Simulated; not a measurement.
## Ta2CS2 (R-3m): Migdal–Eliashberg transition temperature

What Tc do the phonons of Ta2CS2 (R-3m) give, and how does it depend on μ*? The cell shown first is a relaxed one, from steps not shown here.

Method: DFT PBEsol, scalar-relativistic, plane waves, PAW.

**Measured values to reproduce.**

For Ta2S2C (polycrystalline powder, mixed 3R majority and 1T minority), “Successive superconducting transitions and Anderson localization effect in Ta2S2C” (2003, arxiv:cond-mat/0309561) gives, by SQUID DC magnetic susceptibility: superconducting transition temperature (upper transition Tcu, intra-grain superconductivity attributed to …) 9 ± 0.2 K.

## (1) The cell after earlier relaxation steps

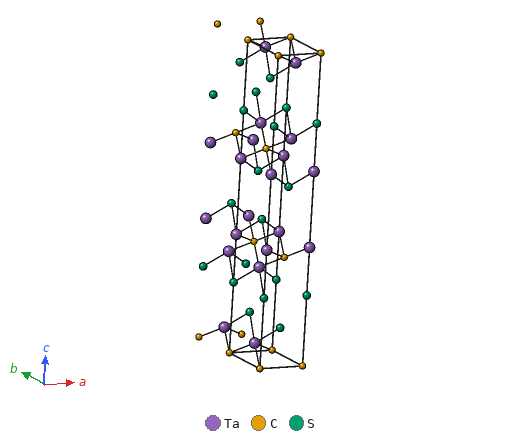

The starting structure, seen from a free direction (tantalum purple, carbon orange, sulfur teal). 1×2×1 cells are drawn. This picture shows the conventional cell, with its axes. Bonds to atoms that aren't drawn are left out. Some periodic images of atoms are drawn too.

## (2) Electron–phonon run: q 3×3×3, k 9×9×9, scattering 18×18×18

The run that gives the couplings also evaluates McMillan's and Allen and Dynes's formulas and, where asked, the Eliashberg equations, over a range of μ*.

The input, input.yaml:

```yaml
crystal:
  lattice:
    - [1.6249557208, 0.9381686228, 8.6444860837]
    - [-1.6249557208, 0.9381686228, 8.6444860837]
    - [0.0, -1.8763372457, 8.6444860837]
  atoms:
    - { symbol: Ta, position: [0.6212384652, 0.6212384652, 0.6212384652] }
    - { symbol: Ta, position: [0.3787615348, 0.3787615348, 0.3787615348] }
    - { symbol: C, position: [0.0, 0.0, 0.0] }
    - { symbol: S, position: [0.7745082403, 0.7745082403, 0.7745082403] }
    - { symbol: S, position: [0.2254917597, 0.2254917597, 0.2254917597] }
kpoints:
  mp_grid: { grid: [9, 9, 9] }
hamiltonian:
  xc: pbesol
scf:
  occupations: { method: methfessel_paxton, width: 0.2 }
output:
  eigenvalues: true
phonons:
  method: dfpt
  qmesh: [3, 3, 3]
  temperatures: { t_max: 1000, t_step: 50 }
  qpath:
    path:
      - [[0.0, 0.0, 0.0], [0.5, 0.5, 0.5]]
      - [[0.5, 0.0, 0.0], [0.0, 0.0, 0.0]]
    npoints: 6
  electrical_resistivity:
    mesh: [18, 18, 18]
    temperatures: [20.0, 50.0, 80.0, 100.0, 150.0, 200.0, 273.0, 300.0, 400.0, 500.0, 600.0, 800.0]
  superconductivity: { mesh: [18, 18, 18] }
```

Launch:

```
dft run input.yaml --threads 16 --pin off --max-ram 61440MiB --backend cuda --events-out ev --progress --plain --runs-dir out
```

Numbers of over 12 decimals in the logs are rounded to 6 here.

Log:

```text
Warning: phonons: the dynamical matrix that this run interpolates holds no multipole term above the dipole-dipole one, and a site of this crystal is no centre of inversion, so its interpolated transverse optical and acoustic branches and sound speeds can stay off near Gamma, and the density of states and the thermodynamics with them. What a run solves at a wave vector of phonons.qpoints, Gamma apart, where the deck admits one, is free of this, and under fd what a larger phonons.supercell samples
Engine: dft, aarch64-unknown-linux-gnu
Pseudopotentials: kind: paw
Pseudopotential: Ta, paw, valence charge 13, recommended cutoff 420 eV (normal), Ta.paw
Pseudopotential: C, paw, valence charge 4, recommended cutoff 420 eV (normal), C.paw
Pseudopotential: S, paw, valence charge 6, recommended cutoff 420 eV (normal), S.paw
Functional definition: PBEsol
  exchange = pbesol_x
  correlation = pbesol_c
[...]
Crystal: 5 atoms, lattice volume = 79.070 Å³
Basis set: ecut = 420 eV, 1577 PW (Γ), exchange–correlation on 120×120×120 points (8 copies of the dense FFT grid, shifted against one another)
Bands: 26, of which v1, the nominal top of the filled ones, is band 21 counted from 1 (20 counted from 0)
Symmetry: 12 space group operations
k-points: 85 of 729
Non-local potential: Ta, projectors of the file, l = 0: 3, l = 1: 2, l = 2: 2, l = 3: 1
Non-local potential: C, projectors of the file, l = 0: 2, l = 1: 2, l = 2: 1
Non-local potential: S, projectors of the file, l = 0: 2, l = 1: 2, l = 2: 2
PAW form: soft (Blöchl's): semilocal exchange-correlation on the pseudo side does not see the compensation charge
PAW frozen core: Ta, regenerated for the run's functional, and the local potential with it (the file was generated under x = pbe(κ = 0.804, μ = 0.219515), c = pbe(β = 0.066725))
PAW frozen core: C, regenerated for the run's functional, and the local potential with it (the file was generated under x = pbe(κ = 0.804, μ = 0.219515), c = pbe(β = 0.066725))
PAW frozen core: S, regenerated for the run's functional, and the local potential with it (the file was generated under x = pbe(κ = 0.804, μ = 0.219515), c = pbe(β = 0.066725))
PAW one-centre angular grid: Ta, 590 points (default); XC on 64 Gauss nodes
PAW one-centre angular grid: C, 110 points (default); XC on 64 Gauss nodes
PAW one-centre angular grid: S, 110 points (default); XC on 64 Gauss nodes
Initial density: superposition of atomic densities (neutral atoms: chi_scale 0, normalization atom), corrected by the library's trained network
Initial wavefunctions: pseudopotential atomic-orbital guess
[...]
Functional: x = pbesol(κ = 0.804, μ = 0.123457), c = pbesol(β = 0.046)
SCF iter   1: F=—  HF=-21634.576636 eV  |F-HF|=—  |Δ(HF+E_count)|=         —  Δρ=9.56e-3  dr2=3.58e-1  ethr=1.77e-3  ⟨swp⟩=5.5  Hψ=10285  notcnv=0
preconditioner: auto → LDOS  [metal: Δε(μ)=0.022 eV  Ē_g=8.078 eV  σ=0.200 eV  W_gap=0.09  n_scr=24 (ndim 8)  ℏωp=21.3 eV  f_vac=0.015  D(μ)=1.60/eV (n_scr^D=4)  β→1.0]
SCF iter   2: F=—  HF=-21634.546448 eV  |F-HF|=—  |Δ(HF+E_count)|=   3.02e-2  S|Δr|=    0.00e0  Δρ=5.53e-3  dr2=6.88e-2  ethr=8.52e-4  ⟨swp⟩=2.0  Hψ=3182  notcnv=0
[...]
SCF iter   9: F=-21634.534257 eV  HF=-21634.534257 eV  |F-HF|=3.64e-12  |Δ(HF+E_count)|=  2.91e-11  S|Δr|=    0.00e0  Δρ=7.17e-8  dr2=3.40e-12  ethr=1.00e-12  ⟨swp⟩=8.5  Hψ=17932  notcnv=0
SCF 1 converged in 9 iterations: F = -21634.534257 eV  dr2 = 3.40e-12
  greatest PAW one-centre occupation: 1.000 electrons in one spin orbital (limit 2), on the Ta atom at site 1 (counted from 0), in its partial waves of l = 0
[...]
iter 1 solved again at ethr=2.46e-7 eV; its pass at ethr=3.10e-3 eV (dr2=1.03e-4 eV) is discarded
SCF iter   1: F=—  HF=-21634.534198 eV  |F-HF|=—  |Δ(HF+E_count)|=         —  Δρ=1.24e-6  dr2=1.11e-9  ethr=2.46e-7  ⟨swp⟩=4.1  Hψ=16956  notcnv=0
eigensolver tolerance schedule: the retry pair's looser diagonalisation over-reported the residual by 93105.99 of it (diagonalisation noise at an unbounded share of the residual, at the tolerance the schedule requests for it); recorded, not acted on — ethr = c·dr2/N_el stays at c = 1.0e-1
[...]
SCF 2 converged in 7 iterations: F = -21634.534257 eV  dr2 = 1.85e-12
[...]
SCF 3 converged in 9 iterations: F = -21634.534257 eV  dr2 = 3.21e-12
[...]
SCF converged after 9 iterations
[...]
zero-point energy: 0.276555 eV/cell   skipped modes (ω ≤ 0): 3   left out of the sums: 1.45e-5 of the cell's modes: C_V's classical limit lies that fraction below 3 k_B per atom; for a crystal, a wire or a layer, F and S can be off by more, and a phonons.interpolated_qmesh denser along its periods is the remedy for the sampling
--- Electrical resistivity: potentials and phonons of a 3×3×3 supercell ---
  scattering by harmonic phonons alone, with no dipole-dipole term; scattering by other electrons, impurities, surfaces and spin disorder is left out, and so is spin–orbit coupling
  the resistivity is that of a variational response, whose dependence on the energy is improved iteratively
  at the Fermi level of each mesh (of a tensor a third of its trace):
           mesh   spin    states/(eV spin)  plasma energy (eV)         λ      λ_tr    ħω_log (meV)
       18×18×18                     0.6183              4.0714    0.6078    0.7800          15.069
          9×9×9                     0.5205              3.4419    0.4986    0.5991          15.251
  resistivity on the deck's mesh, µΩ·cm:
     T (K)       trace/3  mesh converged            xx            yy            zz    lowest order   relaxation time
     20.00     5.2226e-1              no     1.1945e-1     1.1945e-1      1.3279e0       9.0429e-1         5.3328e-1
     50.00      8.3234e0              no      2.7058e0      2.7058e0      1.9559e1        9.7251e0          7.8869e0
     80.00      2.0562e1              no      6.9821e0      6.9821e0      4.7722e1        2.1970e1          1.9259e1
    100.00      2.9053e1              no      9.9098e0      9.9098e0      6.7341e1        3.0422e1          2.7189e1
    150.00      5.0310e1              no      1.7159e1      1.7159e1      1.1661e2        5.1837e1          4.7127e1
    200.00      7.1727e1              no      2.4436e1      2.4436e1      1.6631e2        7.3688e1          6.7263e1
    273.00      1.0309e2              no      3.5171e1      3.5171e1      2.3893e2        1.0607e2          9.6765e1
    300.00      1.1459e2              no      3.9155e1      3.9155e1      2.6547e2        1.1809e2          1.0758e2
    400.00      1.5623e2              no      5.3864e1      5.3864e1      3.6096e2        1.6224e2          1.4667e2
    500.00      1.9604e2              no      6.8421e1      6.8421e1      4.5128e2        2.0544e2          1.8396e2
    600.00      2.3403e2              no      8.2790e1      8.2790e1      5.3651e2        2.4745e2          2.1945e2
    800.00      3.0560e2              no      1.1100e2      1.1100e2      6.9479e2        3.2786e2          2.8608e2
  mean free path at 20 K (of a tensor a third of its trace): 1808 nm by what each carries, 1093 by the Fermi surface alone
  mean free path at 50 K (of a tensor a third of its trace): 65.6 nm by what each carries, 55.7 by the Fermi surface alone
  mean free path at 80 K (of a tensor a third of its trace): 22.5 nm by what each carries, 22.1 by the Fermi surface alone
  mean free path at 100 K (of a tensor a third of its trace): 15.4 nm by what each carries, 15.6 by the Fermi surface alone
  mean free path at 150 K (of a tensor a third of its trace): 8.76 nm by what each carries, 9.01 by the Fermi surface alone
  mean free path at 200 K (of a tensor a third of its trace): 6.16 nm by what each carries, 6.32 by the Fermi surface alone
  mean free path at 273 K (of a tensor a third of its trace): 4.31 nm by what each carries, 4.39 by the Fermi surface alone
  mean free path at 300 K (of a tensor a third of its trace): 3.89 nm by what each carries, 3.95 by the Fermi surface alone
  mean free path at 400 K (of a tensor a third of its trace): 2.88 nm by what each carries, 2.89 by the Fermi surface alone
  mean free path at 500 K (of a tensor a third of its trace): 2.32 nm by what each carries, 2.29 by the Fermi surface alone
  mean free path at 600 K (of a tensor a third of its trace): 1.95 nm by what each carries, 1.90 by the Fermi surface alone
  mean free path at 800 K (of a tensor a third of its trace): 1.51 nm by what each carries, 1.44 by the Fermi surface alone
  the resistivity times a path that all electrons share, by the Fermi surface of the deck's mesh alone (a third of the trace): 5.117e-15 Ω·m²
  not converged in the mesh (λ; λ_tr; the resistivity at 20 K by 37.15 %; the resistivity at 50 K by 28.67 %; the resistivity at 80 K by 26.62 %; the resistivity at 100 K by 26.20 %; the resistivity at 150 K by 25.77 %; the resistivity at 200 K by 25.50 %; the resistivity at 273 K by 25.10 %; the resistivity at 300 K by 24.92 %; the resistivity at 400 K by 24.08 %; the resistivity at 500 K by 22.94 %; the resistivity [...]
  vibrations of 27 cells: unjudged by the run; compare a larger repeat
  the changes of the potential over all sites missed a rigid shift's by 0.00 % (the site terms' by 0.00 %)
--- Superconductivity: potentials and phonons of a 3×3×3 supercell ---
           mesh         λ    ħω_log (meV)  μ* declared at (meV)
       18×18×18    0.6078          15.069               29.484
          9×9×9    0.4986          15.251               29.328
  λ by the species' shares of the modes' patterns: Ta 0.4694, C 0.0631, S 0.0753
  with the Fermi level up to 80.1 meV (the hardest mode) off, states and modes as they are: density of states 0.4877 to 0.7612 /eV of one spin and cell, λ 0.4918 to 0.7295
  transition temperature on the deck's mesh (K), isotropic and anisotropic, restricted to the Fermi surface (FSR) and over the full bandwidth (FBW), and the last with the density of states resolved in a narrower window:
        μ*   McMillan   Allen–Dynes      iso. FSR      iso. FBW    aniso. FSR    aniso. FBW  narrow window
      0.08      5.062         5.261         4.475         4.489         4.594         4.586          4.586
      0.10      4.158         4.305         3.565         3.576         3.689         3.681          3.682
      0.12      3.333         3.439         2.789         2.799         2.915         2.910          2.911
      0.13      2.952         3.042         2.448         2.459         2.574         2.571          2.573
      0.14      2.594         2.669         2.137         2.148         2.263         2.262          2.264
      0.16      1.948         2.000         1.600         1.613         1.724         1.727          1.730
      0.20      0.953         0.975         0.827         0.842         0.939         0.948          0.951
  isotope coefficients −∂ln Tc/∂ln M under μ* = 0.13, the force constants as they are, of the isotropic transitions restricted to the Fermi surface and over the full bandwidth: Ta 0.426 and 0.428, C -0.042 and -0.043, S 0.003 and 0.003
  gaps at the Fermi level over the full bandwidth under μ* = 0.1, 0.920 K: 0.302 to 0.673 meV
  gaps at the Fermi level over the full bandwidth under μ* = 0.13, 0.643 K: 0.182 to 0.482 meV
  gaps at the Fermi level over the full bandwidth under μ* = 0.16, 0.432 K: 0.102 to 0.334 meV
  not converged in the mesh (λ, the transition temperature): between neighbouring meshes, the two finest first, λ moves by 17.97 % and the anisotropic transition temperature over the full bandwidth at μ* = 0.13 by 54.85 %; converged means that the two finest part by at most 2.00 % and 5.00 %
  vibrations of 27 cells: unjudged by the run; compare a larger repeat
  the changes of the potential over all sites missed a rigid shift's by 0.00 % (the site terms' by 0.00 %)
```

It took 1.7 min on 1 × NVIDIA GB200 with 16 threads of Arm Neoverse V2, shared host; peak memory 5.6 GiB.

In the SCF lines HF is the Harris–Foulkes energy and dr2 the Hartree energy of the density residual, in eV; the loop may stop once dr2 is under the threshold and the program's other checks hold. Hψ counts applications of the Hamiltonian.

This step gave:

- volume per atom: 15.81 Å³/atom
- metallic on mesh: yes
- gap on the k-mesh: 0 eV
- zero-point energy: 0.2766 eV/cell
- share of imaginary modes in the plain interpolation between solved wavevectors: 0
- highest frequency, solved or plainly interpolated: 646.1 cm⁻¹
- Debye temperature (second moment): 649 K
- resistivity at 300 K: 114.6 μΩ cm, mean of the axes
- coupling constant λ: 0.6078
- density of states at the Fermi level: 0.6183 states/eV a spin and cell
- log mean phonon energy ħω_log: 15.07 meV
- transport coupling constant λ_tr: 0.8534, 0.8534, 0.6333 (xx, yy, zz)
- Drude plasma energy: 4.855, 4.855, 1.606 eV (xx, yy, zz)
- resistivity times mean free path: 13.94, 13.94, 125.7 × 10⁻¹⁶ Ω m² (xx, yy, zz)
- second-moment phonon energy ħω₂: 29.48 meV

Transition temperatures:

```
  μ*  McMillan Tc (K)  Allen–Dynes Tc (K)  isotropic Fermi-surface Tc (K)  isotropic full bandwidth Tc (K)  anisotropic Fermi-surface Tc (K)  anisotropic full bandwidth Tc (K)  anisotropic narrow window Tc (K)
0.08             5.06                5.26                            4.47                             4.49                              4.59                               4.59                              4.59
 0.1             4.16                 4.3                            3.57                             3.58                              3.69                               3.68                              3.68
0.12             3.33                3.44                            2.79                              2.8                              2.91                               2.91                              2.91
0.13             2.95                3.04                            2.45                             2.46                              2.57                               2.57                              2.57
0.14             2.59                2.67                            2.14                             2.15                              2.26                               2.26                              2.26
0.16             1.95                   2                             1.6                             1.61                              1.72                               1.73                              1.73
 0.2            0.953               0.975                           0.827                            0.842                             0.939                              0.948                             0.951
```

The Eliashberg function α²F has structure finer than the step of the table below, so its rows give means over 5 meV, whole bins alone (the curve runs from 0.313 to 79.8 meV). Peaks (meV: height): α²F 13.5: 0.475, 19.1: 0.364, 34.1: 0.117, 42.9: 0.110, 72.9: 0.789, 79.2: 0.823; α²F tr 13.5: 0.703, 19.1: 0.593, 42.9: 0.125, 72.9: 0.829, 79.2: 0.974.

The Eliashberg function α²F by phonon energy; means over each step:

```
phonon energy (meV)     α²F  α²F tr
                  5  0.0643  0.0796
                 10   0.137   0.198
                 15   0.251   0.338
                 20   0.125   0.183
                 25  1.1e-4  8.6e-5
                 30  0.0653  0.0445
                 35  0.0777  0.0609
                 40  0.0448  0.0425
                 45  0.0408  0.0453
                 50  4.3e-4  2.4e-4
                 55       0       0
                 60       0       0
                 65       0       0
                 70  0.0283  0.0289
                 75   0.172   0.192
```

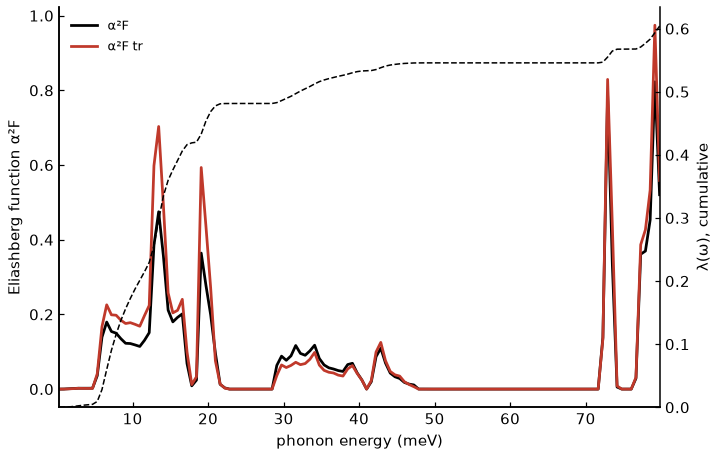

Eliashberg function α²F, plotted against phonon energy. The dashed line is the running λ.

(Continued in part 2 of 2.)

[Logs are printed without paths, hosts, clocks, repeated set-up lines and the standing remarks that a program may print on its own settings, such as how far it seeks lower states.]

[Hosts, paths, dates, database ids (printed as entryN), source tags and the programs' standing remarks are cut or masked in the printed files.]
